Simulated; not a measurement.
# Run report: CH3Br, single-point calculation

CH3Br, computed with RKS PBE-D4/def2-TZVPP.

The geometry is a minimum found at another level. The geometry comes from this level: PBE0-D4/def2-TZVP.

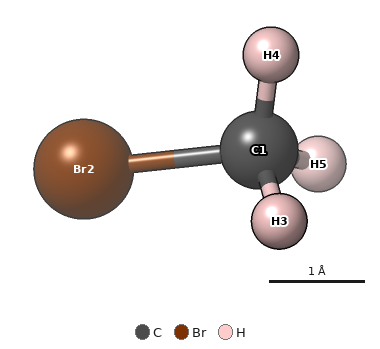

Fig. 1: The structure (ball-and-stick view, seen at a tilt; atoms are numbered from 1 in the order of the input). Bond lengths as drawn: Br–C 1.93 Å and C–H 1.09 Å.

### Input file
```yaml
crystal:
  periodic: [false, false, false]
  atoms:
    - {symbol: C, position_ang: [-0.106267, 0.123601, 0.088446]}
    - {symbol: Br, position_ang: [1.001092, -1.164439, -0.833211]}
    - {symbol: H, position_ang: [0.516470, 0.973676, 0.351285]}
    - {symbol: H, position_ang: [-0.506268, -0.354056, 0.978028]}
    - {symbol: H, position_ang: [-0.905037, 0.421208, -0.584539]}
basis:
  gaussian: {orbitals: def2-TZVPP}
hamiltonian: {xc: pbe, dispersion: d4}
```

Launch command:
```bash
dft run in.yaml --threads 2 --pin off --events-out ev --progress --plain --max-ram 4352MiB
```

### What the program printed
```
Functional definition: PBE
  name "PBE"
  cite "Perdew, Burke & Ernzerhof, Phys. Rev. Lett. 77, 3865 (1996) doi:10.1103/PhysRevLett.77.3865"
  parent pbe
  parameter kappa = 0.804
  parameter beta = 0.06672455060314922
  exchange = pbe_x(kappa = kappa, mu = beta*pi^2/3)
  correlation = pbe_c(beta = beta)
733 factors; their error is unknown
mean field evaluation 1: about -71113.6568 eV, gradient 5.6e1 eV
mean field evaluation 2: about -71100.9074 eV, gradient 8.2e1 eV
mean field evaluation 4: about -71120.6316 eV, gradient 4.0e0 eV
mean field evaluation 8: about -71120.6693 eV, gradient 3.2e-2 eV
mean field evaluation 16: about -71120.6366 eV, gradient 6.6e-5 eV
mean field -71120.63663828 eV, -2613.6351891577 hartree, gradient 6.6e-5 eV, S^2 0.000000; 0 other end points of the search recorded, 0 dependent functions left out
reference -71120.63666740 eV, -2613.6351902281 hartree; 22, 22 occupied and 99, 99 virtual orbitals, 733 factors
Total energy: -71120.69167291 eV, -2613.6372116433 hartree
```

### Summary

- outcome: converged
- total energy: −71120.6917 eV
- mean-field energy: −71120.6367 eV
- dispersion energy: −0.0550 eV
- SCF solution under orbital rotations: stable
- hardware: 2 threads of Arm Neoverse V1, 95 GiB of memory available, shared host
- wall time: 1.1 s (CPU time 2 s)
- peak memory: 0.11 GiB
